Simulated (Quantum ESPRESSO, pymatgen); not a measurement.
# Which functional gets the lattice constants of Cu right?

Copper (Cu), cubic, space group Fm3̄m (No. 225), a = 3.613 Å, as measured (doi:10.1007/BF01174717). The cell and the atoms were relaxed at zero pressure with three functionals in Quantum ESPRESSO.

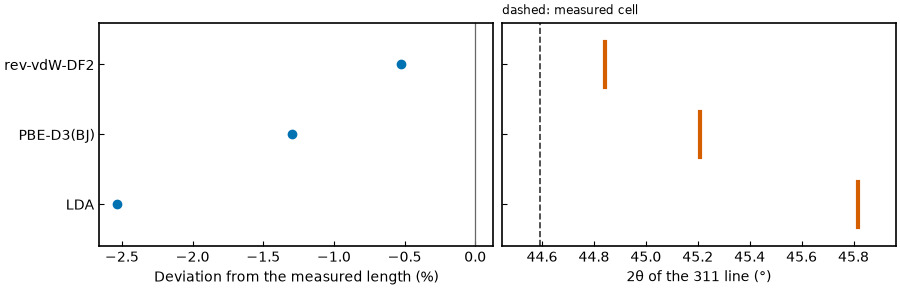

The volume deviates by −7.4 % with LDA, the smallest cell, to −1.6 % with rev-vdW-DF2, the largest. In a powder pattern that matters: with X-rays of 0.8266 Å the (311) line stands at 44.59° for the measured cell and between 44.84° and 45.82° for the computed ones, a smaller cell giving the larger angle. The computed cells leave out thermal expansion and zero-point motion, which usually make a real cell slightly larger; it was measured at 293 K.

| functional | a (Å) | volume (%) |
| --- | --- | --- |
| measured | 3.613 |  |
| LDA | 3.522 | −7.4 |
| PBE-D3(BJ) | 3.566 | −3.8 |
| rev-vdW-DF2 | 3.594 | −1.6 |

What the underlying runs cost (Cu), on shared hosts:

| program | run | level | atoms | k-mesh | cutoff | hardware | wall time |
| --- | --- | --- | --- | --- | --- | --- | --- |
| pymatgen | X-ray powder pattern | – | – | – | – | 3 threads of Intel Xeon at 2.80GHz (Skylake/Cascade Lake) | 4.6 s |
| Quantum ESPRESSO's pw.x | cell relaxation | LDA | 1 | 16×16×16 | 544.2 eV | 4 MPI ranks of Arm Neoverse N1 | 31 s |
| Quantum ESPRESSO's pw.x | cell relaxation | PBE-D3(BJ) | 1 | 16×16×16 | 544.2 eV | 4 MPI ranks of Arm Neoverse N1 | 28 s |
| Quantum ESPRESSO's pw.x | cell relaxation | rev-vdW-DF2 | 1 | 16×16×16 | 544.2 eV | 4 MPI ranks of Arm Neoverse N1 | 60 s |

[This study's Quantum ESPRESSO runs used version 7.5.]
